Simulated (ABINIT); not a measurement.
# Quasiparticle gap of NaFeN (P6_3mc) in ABINIT, part 2 of 3

Wanted: ground state, empty states, screening and self-energy for NaFeN (P6_3mc).

ABINIT 10.8.3; PBE and many-body steps on it, plane waves. Known limits of the many-body steps: not at the basis limit; mesh may overstate the screening; no spin polarisation; d states lean on the start; coarse k mesh.

So far. Step 2 (Ground state): The gap is indirect, with the least direct gap 0.34 eV higher.

### 3. Bands along the symmetry lines

Level of this step: DFT, PBE, plane waves, norm-conserving pseudopotentials (ABINIT).

The cheap functional maps the bands first; the places of the edges decide which points the dearer methods must see.

Input file run.abi:

```
acell 3*1.0 Angstrom
rprim 
  2.979198686698 0.000000000025 0.000000000000
  -1.489599343371 2.580061745589 0.000000000000
  0.000000000000 0.000000000000 9.677590760000
ntypat 3
znucl 11 26 7
natom 6
typat 1 1 2 2 3 3
xred 
  0.666666666667 0.333333333333 0.760690160000
  0.333333333333 0.666666666667 0.260690160000
  -0.000000000000 -0.000000000000 0.518166370000
  -0.000000000000 -0.000000000000 0.018166370000
  0.333333333333 0.666666666667 0.565783470000
  0.666666666667 0.333333333333 0.065783470000
pp_dirpath "pseudos"
pseudos "Na.upf, Fe.upf, N.upf"
ecut 41
iscf -2
irdden 1
kptopt 0
nkpt 75
kpt 
  0.00000000 0.00000000 0.00000000
  0.06250000 0.00000000 0.00000000
  0.12500000 0.00000000 0.00000000
  0.18750000 0.00000000 0.00000000
  0.25000000 0.00000000 0.00000000
  0.31250000 0.00000000 0.00000000
  0.37500000 0.00000000 0.00000000
  0.43750000 0.00000000 0.00000000
  0.50000000 0.00000000 0.00000000
  0.47916667 0.04166667 0.00000000
  0.45833333 0.08333333 0.00000000
  0.43750000 0.12500000 0.00000000
  0.41666666 0.16666666 0.00000000
  0.39583333 0.20833333 0.00000000
  0.37500000 0.25000000 0.00000000
  0.35416666 0.29166666 0.00000000
  0.33333333 0.33333333 0.00000000
  0.29166666 0.29166666 0.00000000
  0.25000000 0.25000000 0.00000000
  0.20833333 0.20833333 0.00000000
  0.16666666 0.16666666 0.00000000
  0.12500000 0.12500000 0.00000000
  0.08333333 0.08333333 0.00000000
  0.04166667 0.04166667 0.00000000
  0.00000000 0.00000000 0.00000000
  0.00000000 0.00000000 0.06250000
  0.00000000 0.00000000 0.12500000
  0.00000000 0.00000000 0.18750000
  0.00000000 0.00000000 0.25000000
  0.00000000 0.00000000 0.31250000
  0.00000000 0.00000000 0.37500000
  0.00000000 0.00000000 0.43750000
  0.00000000 0.00000000 0.50000000
  0.06250000 0.00000000 0.50000000
  0.12500000 0.00000000 0.50000000
  0.18750000 0.00000000 0.50000000
  0.25000000 0.00000000 0.50000000
  0.31250000 0.00000000 0.50000000
  0.37500000 0.00000000 0.50000000
  0.43750000 0.00000000 0.50000000
  0.50000000 0.00000000 0.50000000
  0.47916667 0.04166667 0.50000000
  0.45833333 0.08333333 0.50000000
  0.43750000 0.12500000 0.50000000
  0.41666666 0.16666666 0.50000000
  0.39583333 0.20833333 0.50000000
  0.37500000 0.25000000 0.50000000
  0.35416666 0.29166666 0.50000000
  0.33333333 0.33333333 0.50000000
  0.29166666 0.29166666 0.50000000
  0.25000000 0.25000000 0.50000000
  0.20833333 0.20833333 0.50000000
  0.16666666 0.16666666 0.50000000
  0.12500000 0.12500000 0.50000000
  0.08333333 0.08333333 0.50000000
  0.04166667 0.04166667 0.50000000
  0.00000000 0.00000000 0.50000000
  0.50000000 0.00000000 0.50000000
  0.50000000 0.00000000 0.43750000
  0.50000000 0.00000000 0.37500000
  0.50000000 0.00000000 0.31250000
  0.50000000 0.00000000 0.25000000
  0.50000000 0.00000000 0.18750000
  0.50000000 0.00000000 0.12500000
  0.50000000 0.00000000 0.06250000
  0.50000000 -0.00000000 0.00000000
  0.33333333 0.33333333 0.50000000
  0.33333333 0.33333333 0.43750000
  0.33333333 0.33333333 0.37500000
  0.33333333 0.33333333 0.31250000
  0.33333333 0.33333333 0.25000000
  0.33333333 0.33333333 0.18750000
  0.33333333 0.33333333 0.12500000
  0.33333333 0.33333333 0.06250000
  0.33333333 0.33333333 0.00000000
istwfk *1
nband 37
nbdbuf 2
tolwfr 1e-08
nstep 40
prtwf 0
prtvol 0
indata_prefix "in"
outdata_prefix "out"
tmpdata_prefix "tmp"
```

On the command line:

```sh
> OMP_NUM_THREADS=1 mpirun -n 4 abinit run.abi > log
```

Numbers of over 12 decimals in the logs are rounded to 6 here.

The log of the run:

```text
.Version 10.8.3 of ABINIT. v10.8.2 released Aug 2026.

 Symmetries : space group P6_3 m c (#186); Bravais hP (primitive hexag.)
[... echo of the input left out ...]
== DATASET  1 ==================================================================
-   mpi_nproc: 4, omp_nthreads: 1 (-1 if OMP is not activated)

--- !DatasetInfo
iteration_state: {dtset: 1, }
dimensions: {natom: 6, nkpt: 75, mband: 37, nsppol: 1, nspinor: 1, nspden: 1, mpw: 6328, }
cutoff_energies: {ecut:  41.0, pawecutdg:  -1.0, }
electrons: {nelect:   6.00000000E+01, charge:   0.00000000E+00, occopt:   1.00000000E+00, tsmear:   1.00000000E-02, }

 Real(R)+Recip(G) space primitive vectors, cartesian coordinates (Bohr,Bohr^-1):
 R(1)=  5.6298696  0.0000000  0.0000000  G(1)=  0.1776240  0.1025513  0.0000000
 R(2)= -2.8149348  4.8756101  0.0000000  G(2)=  0.0000000  0.2051025  0.0000000
 R(3)=  0.0000000  0.0000000 18.2879961  G(3)=  0.0000000  0.0000000  0.0546807
 Unit cell volume ucvol=  5.0198810E+02 bohr^3
 Angles (23,13,12)=  9.00000000E+01  9.00000000E+01  1.20000000E+02 degrees

 getcut: wavevector=  0.0000  0.0000  0.0000  ngfft=  36  36 108
         ecut(hartree)=     41.000   => boxcut(ratio)=   2.04880

--- Pseudopotential description ------------------------------------------------
- Na Generated using ONCVPSP code by D. R. Hamann
- 11.00000   9.00000  171031                  znucl, zion, pspdat
12 -101130 1 -1 1992                          pspcod,pspxc,lmax,lloc,mmax
     nproj     2     2     0
  pspatm : epsatm=    9.36084378
         --- l  ekb(1:nproj) -->
             0    2.667291   -0.676599
             1   -6.743718   -2.407365
 pspatm: atomic psp has been read  and splines computed

- Fe Generated using ONCVPSP code by D. R. Hamann
- 26.00000  16.00000  171031                  znucl, zion, pspdat
12 -101130 2 -1 1426                          pspcod,pspxc,lmax,lloc,mmax
     nproj     2     2     2
  pspatm : epsatm=   15.00261711
         --- l  ekb(1:nproj) -->
             0   10.165788    1.464615
[...]
pspatm: atomic psp has been read  and splines computed

- N Generated using ONCVPSP code by D. R. Hamann
-  7.00000   5.00000  171031                  znucl, zion, pspdat
12 -101130 1 -1 1058                          pspcod,pspxc,lmax,lloc,mmax
     nproj     2     2     0
  pspatm : epsatm=    5.20977870
         --- l  ekb(1:nproj) -->
[...]
pspatm: atomic psp has been read  and splines computed

--------------------------------------------------------------------------------

================================================================================
 prteigrs : about to open file out_EIG
 Non-SCF case, kpt    1 (  0.00000  0.00000  0.00000), residuals and eigenvalues=
  3.01E-09  2.57E-09  2.38E-09  5.98E-09  2.88E-09  4.68E-09  8.69E-09  5.02E-09
  2.75E-09  4.57E-09  3.39E-09  3.35E-09  2.27E-09  5.75E-09  3.65E-09  5.90E-09
[...]
1.7506E-01  1.7506E-01  2.1224E-01  2.2287E-01  2.3660E-01  2.3660E-01
  2.6045E-01  2.6045E-01  2.9818E-01  2.9818E-01  3.7259E-01  4.4152E-01
  4.6883E-01

--- !ResultsGS
iteration_state: {dtset: 1, }
comment   : Summary of ground state results
lattice_vectors:
- [  5.6298696,   0.0000000,   0.0000000, ]
- [ -2.8149348,   4.8756101,   0.0000000, ]
- [  0.0000000,   0.0000000,  18.2879961, ]
lattice_lengths: [   5.62987,    5.62987,   18.28800, ]
lattice_angles: [ 90.000,  90.000, 120.000, ] # degrees, (23, 13, 12)
lattice_volume:   5.0198810E+02
convergence: {deltae:  0.000E+00, res2:  0.000E+00, residm:  9.983E-09, diffor:  0.000E+00, }
etotal    :  -3.62864488E+02
entropy   :   0.00000000E+00
fermie    :   2.49022503E-01
cartesian_stress_tensor: null
pressure_GPa: null
xred      :
- [  6.6667E-01,   3.3333E-01,   7.6069E-01, Na]
- [  3.3333E-01,   6.6667E-01,   2.6069E-01, Na]
- [  1.8504E-17,   1.8504E-17,   5.1817E-01, Fe]
- [  1.8504E-17,   1.8504E-17,   1.8166E-02, Fe]
- [  3.3333E-01,   6.6667E-01,   5.6578E-01,  N]
- [  6.6667E-01,   3.3333E-01,   6.5783E-02,  N]
cartesian_forces: null
force_length_stats: {min: null, max: null, mean: null, }

 Integrated electronic density in atomic spheres:
 ------------------------------------------------
 Atom  Sphere_radius  Integrated_density
[...]
================================================================================

 ----iterations are completed or convergence reached----

 Mean square residual over all n,k,spin=   52.192E-10; max=  99.826E-10
 reduced coordinates (array xred) for    6 atoms
[...]
0.333333333333      0.666666666667      0.565783470000
       0.666666666667      0.333333333333      0.065783470000

 cartesian coordinates (angstrom) at end:
    1      1.489599     0.860021     7.361648
    2     -1.467e-11     1.720041     2.522853
    3      0.000000     0.000000     5.014602
    4      0.000000     0.000000     0.175807
    5     -1.467e-11     1.720041     5.475421
    6      1.489599     0.860021     0.636626
 length scales=  1.889726125908  1.889726125908  1.889726125908 bohr
              =  1.000000000000  1.000000000000  1.000000000000 angstroms
 prteigrs : about to open file out_EIG
 Eigenvalues (hartree) for nkpt=  75  k points:
 kpt#   1, nband= 37, wtk=  1.00000, kpt=  0.0000  0.0000  0.0000 (reduced coord)
[...]
kpt#   2, nband= 37, wtk=  1.00000, kpt=  0.0625  0.0000  0.0000 (reduced coord)
[...]
kpt#   3, nband= 37, wtk=  1.00000, kpt=  0.1250  0.0000  0.0000 (reduced coord)
[...]
kpt#  74, nband= 37, wtk=  1.00000, kpt=  0.3333  0.3333  0.0625 (reduced coord)
[...]
0.29818    0.29818    0.37306    0.44030    0.46877
 kpt#  75, nband= 37, wtk=  1.00000, kpt=  0.3333  0.3333  0.0000 (reduced coord)
[...]
-0.29290   -0.29290    0.04970    0.04970    0.07249    0.07316    0.08528    0.08528
   0.17506    0.17506    0.21224    0.22287    0.23660    0.23660    0.26045    0.26045
   0.29818    0.29818    0.37259    0.44152    0.46883

== END DATASET(S) ==============================================================
================================================================================

 -outvars: echo values of variables after computation  --------
            nband          37
             nkpt          75
          spgroup         186
 [... the other variables as echoed above ...]

 Calculation completed.
```

It took 98 s on 4 MPI ranks of Arm Neoverse V2, shared host; peak memory 0.56 GiB; 6.5 min of CPU time.

This step gave:

```yaml
gap: 0.3105 eV
k_of_the_valence_top: 0.1667, 0.1667, 0
k_of_the_conduction_bottom: 0.3333, 0.3333, 0.5
least_direct_gap: 0.6490 eV
```

The gap is 0.310 eV, as in the run before at this level.

Electronic bands along the path, in eV, zero at the top of the highest filled band:

```csv
point,band 27,band 28,band 29,band 30,band 31,band 32,band 33,band 34
Γ,-0.62,-0.62,-0.62,-0.62,1.83,2.54,4.09,4.09
M,-0.91,-0.81,-0.58,-0.58,0.83,0.94,1.48,1.48
K,-1.00,-0.71,-0.34,-0.34,0.31,0.31,1.34,1.34
Γ,-0.62,-0.62,-0.62,-0.62,1.83,2.54,4.09,4.09
A,-0.62,-0.62,-0.62,-0.62,2.09,2.09,4.10,4.10
L,-0.90,-0.90,-0.58,-0.58,0.88,0.88,1.48,1.48
H,-0.87,-0.87,-0.34,-0.34,0.31,0.31,1.34,1.34
A,-0.62,-0.62,-0.62,-0.62,2.09,2.09,4.10,4.10
jump to L,-0.90,-0.90,-0.58,-0.58,0.88,0.88,1.48,1.48
M,-0.91,-0.81,-0.58,-0.58,0.83,0.94,1.48,1.48
jump to H,-0.87,-0.87,-0.34,-0.34,0.31,0.31,1.34,1.34
K,-1.00,-0.71,-0.34,-0.34,0.31,0.31,1.34,1.34
```

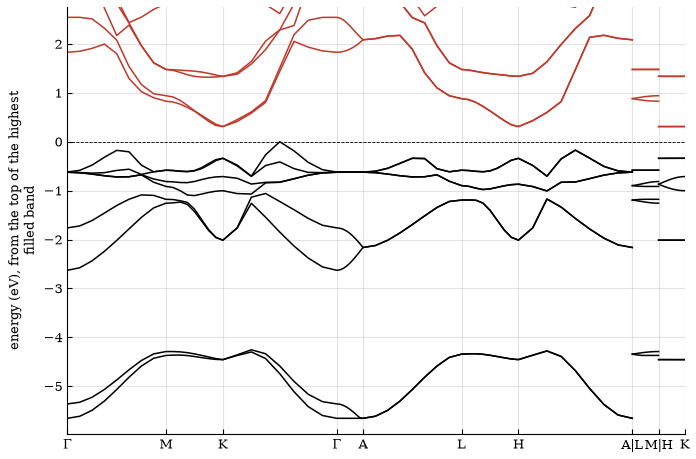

Electronic bands along the path; lines of filled and empty bands in two colours.

### 4. Empty states on the mesh, 3×3×1 mesh, 132 bands

The sums over transitions need many empty states on a uniform mesh; this step solves for them.

Input file run.abi:

```
acell 3*1.0 Angstrom
rprim 
  2.979198686698 0.000000000025 0.000000000000
  -1.489599343371 2.580061745589 0.000000000000
  0.000000000000 0.000000000000 9.677590760000
ntypat 3
znucl 11 26 7
natom 6
typat 1 1 2 2 3 3
xred 
  0.666666666667 0.333333333333 0.760690160000
  0.333333333333 0.666666666667 0.260690160000
  -0.000000000000 -0.000000000000 0.518166370000
  -0.000000000000 -0.000000000000 0.018166370000
  0.333333333333 0.666666666667 0.565783470000
  0.666666666667 0.333333333333 0.065783470000
pp_dirpath "pseudos"
pseudos "Na.upf, Fe.upf, N.upf"
ecut 41
ngkpt 3 3 1
nshiftk 1
shiftk 0 0 0
kptopt 1
chksymbreak 0
iscf -2
irdden 1
istwfk *1
nband 132
nbdbuf 12
tolwfr 1e-09
nstep 60
prtvol 0
indata_prefix "in"
outdata_prefix "out"
tmpdata_prefix "tmp"
```

On the command line:

```sh
> OMP_NUM_THREADS=1 mpirun -n 3 abinit run.abi > log
```

The log of the run:

```text
.Version 10.8.3 of ABINIT. v10.8.2 released Aug 2026.

 Symmetries : space group P6_3 m c (#186); Bravais hP (primitive hexag.)
[... echo of the input left out ...]
== DATASET  1 ==================================================================
-   mpi_nproc: 3, omp_nthreads: 1 (-1 if OMP is not activated)

--- !DatasetInfo
iteration_state: {dtset: 1, }
dimensions: {natom: 6, nkpt: 3, mband: 132, nsppol: 1, nspinor: 1, nspden: 1, mpw: 6310, }
cutoff_energies: {ecut:  41.0, pawecutdg:  -1.0, }
electrons: {nelect:   6.00000000E+01, charge:   0.00000000E+00, occopt:   1.00000000E+00, tsmear:   1.00000000E-02, }

 Real(R)+Recip(G) space primitive vectors, cartesian coordinates (Bohr,Bohr^-1):
 R(1)=  5.6298696  0.0000000  0.0000000  G(1)=  0.1776240  0.1025513  0.0000000
 R(2)= -2.8149348  4.8756101  0.0000000  G(2)=  0.0000000  0.2051025  0.0000000
 R(3)=  0.0000000  0.0000000 18.2879961  G(3)=  0.0000000  0.0000000  0.0546807
 Unit cell volume ucvol=  5.0198810E+02 bohr^3
 Angles (23,13,12)=  9.00000000E+01  9.00000000E+01  1.20000000E+02 degrees

 getcut: wavevector=  0.0000  0.0000  0.0000  ngfft=  36  36 108
         ecut(hartree)=     41.000   => boxcut(ratio)=   2.04880

--- Pseudopotential description ------------------------------------------------
- Na Generated using ONCVPSP code by D. R. Hamann
- 11.00000   9.00000  171031                  znucl, zion, pspdat
12 -101130 1 -1 1992                          pspcod,pspxc,lmax,lloc,mmax
     nproj     2     2     0
  pspatm : epsatm=    9.36084378
         --- l  ekb(1:nproj) -->
             0    2.667291   -0.676599
             1   -6.743718   -2.407365
 pspatm: atomic psp has been read  and splines computed

- Fe Generated using ONCVPSP code by D. R. Hamann
- 26.00000  16.00000  171031                  znucl, zion, pspdat
12 -101130 2 -1 1426                          pspcod,pspxc,lmax,lloc,mmax
     nproj     2     2     2
  pspatm : epsatm=   15.00261711
         --- l  ekb(1:nproj) -->
             0   10.165788    1.464615
[...]
pspatm: atomic psp has been read  and splines computed

- N Generated using ONCVPSP code by D. R. Hamann
-  7.00000   5.00000  171031                  znucl, zion, pspdat
12 -101130 1 -1 1058                          pspcod,pspxc,lmax,lloc,mmax
     nproj     2     2     0
  pspatm : epsatm=    5.20977870
         --- l  ekb(1:nproj) -->
[...]
pspatm: atomic psp has been read  and splines computed

--------------------------------------------------------------------------------

================================================================================
 prteigrs : about to open file out_EIG
 Non-SCF case, kpt    1 (  0.00000  0.00000  0.00000), residuals and eigenvalues=
  5.69E-10  3.57E-10  3.53E-10  5.10E-10  2.59E-10  4.81E-10  2.83E-10  2.38E-10
  2.72E-10  2.89E-10  1.68E-10  1.66E-10  2.35E-10  2.24E-10  3.16E-10  1.46E-10
  3.89E-11  7.91E-11  8.31E-11  2.05E-10  2.89E-10  1.57E-10  2.89E-10  1.26E-10
[...]
6.78E-06  3.09E-05  3.29E-04  1.88E-05
 -2.9470E+00 -2.9470E+00 -1.7075E+00 -1.7075E+00 -1.7075E+00 -1.7075E+00
 -1.6865E+00 -1.6864E+00 -1.6726E+00 -1.6725E+00 -6.4077E-01 -6.4040E-01
 -6.3894E-01 -6.3894E-01 -6.3894E-01 -6.3894E-01 -3.4203E-01 -3.3971E-01
[...]
2.4579E+00  2.4930E+00  2.5184E+00  2.5184E+00  2.5198E+00  2.5382E+00
  2.5443E+00  2.5443E+00  2.5626E+00  2.5904E+00  2.5931E+00  2.6006E+00
 prteigrs : prtvol=0 or 1, do not print more k-points.

--- !ResultsGS
iteration_state: {dtset: 1, }
comment   : Summary of ground state results
lattice_vectors:
- [  5.6298696,   0.0000000,   0.0000000, ]
- [ -2.8149348,   4.8756101,   0.0000000, ]
- [  0.0000000,   0.0000000,  18.2879961, ]
lattice_lengths: [   5.62987,    5.62987,   18.28800, ]
lattice_angles: [ 90.000,  90.000, 120.000, ] # degrees, (23, 13, 12)
lattice_volume:   5.0198810E+02
convergence: {deltae:  0.000E+00, res2:  0.000E+00, residm:  9.993E-10, diffor:  0.000E+00, }
etotal    :  -3.62864488E+02
entropy   :   0.00000000E+00
fermie    :   2.49022503E-01
cartesian_stress_tensor: null
pressure_GPa: null
xred      :
- [  6.6667E-01,   3.3333E-01,   7.6069E-01, Na]
- [  3.3333E-01,   6.6667E-01,   2.6069E-01, Na]
- [  1.8504E-17,   1.8504E-17,   5.1817E-01, Fe]
- [  1.8504E-17,   1.8504E-17,   1.8166E-02, Fe]
- [  3.3333E-01,   6.6667E-01,   5.6578E-01,  N]
- [  6.6667E-01,   3.3333E-01,   6.5783E-02,  N]
cartesian_forces: null
force_length_stats: {min: null, max: null, mean: null, }

 Integrated electronic density in atomic spheres:
 ------------------------------------------------
 Atom  Sphere_radius  Integrated_density
[...]
================================================================================

 ----iterations are completed or convergence reached----

 Mean square residual over all n,k,spin=   36.316E-11; max=  99.928E-11
 reduced coordinates (array xred) for    6 atoms
[...]
0.333333333333      0.666666666667      0.565783470000
       0.666666666667      0.333333333333      0.065783470000

 cartesian coordinates (angstrom) at end:
    1      1.489599     0.860021     7.361648
    2     -1.467e-11     1.720041     2.522853
[...]
6      1.489599     0.860021     0.636626
 length scales=  1.889726125908  1.889726125908  1.889726125908 bohr
              =  1.000000000000  1.000000000000  1.000000000000 angstroms
 prteigrs : about to open file out_EIG
 Eigenvalues (hartree) for nkpt=   3  k points:
 kpt#   1, nband=132, wtk=  0.11111, kpt=  0.0000  0.0000  0.0000 (reduced coord)
[...]
2.29775    2.29775    2.35950    2.38327    2.38327    2.40125    2.43764    2.45793
   2.45793    2.49301    2.51845    2.51845    2.51978    2.53821    2.54430    2.54431
   2.56261    2.59041    2.59306    2.60063
 prteigrs : prtvol=0 or 1, do not print more k-points.

== END DATASET(S) ==============================================================
================================================================================

 -outvars: echo values of variables after computation  --------
            nband         132
             nkpt           3
          spgroup         186
 [... the other variables as echoed above ...]

 Calculation completed.
```

Run time: 22 s. Hardware: 3 MPI ranks; peak memory 0.29 GiB; 67 s of CPU time.

This step gave:

```
gap                                                           : 0.5861 eV
k of the valence top                                          : 0.3333, 0, 0
k of the conduction bottom                                    : 0.3333, 0.3333, 0
least direct gap                                              : 0.6490 eV
k points computed                                             : 3
lowest point of the top converged band, above the valence top : 54.9273 eV
```

On this mesh the gap is 0.586 eV. The earlier step found 0.310 eV, so this mesh misses an edge.

(Continued in part 3 of 3.)

[Paths, hosts, dates, memory and timing lines, banners, echoed tables and standing remarks are left out of the program output.]

[Logs are printed without paths, hosts, clocks, repeated set-up lines and the standing remarks that a program may print on its own settings, such as how far it seeks lower states.]

[Runs of the session that timed out or met a known fault of the program may be left out.]

[Hosts, paths, dates, database ids (printed as entryN), source tags and the programs' standing remarks are cut or masked in the printed files.]

[G0W0 gaps are taken among the corrected bands and points alone; a level outside them can change the order at an edge.]

[Where the unnamed code stands beside ABINIT at settings called matched, ABINIT's density can come from a denser mesh and the files from another edition; pairs whose starting gaps differed by over 0.03 eV were left out, so agreement reads better than it is.]
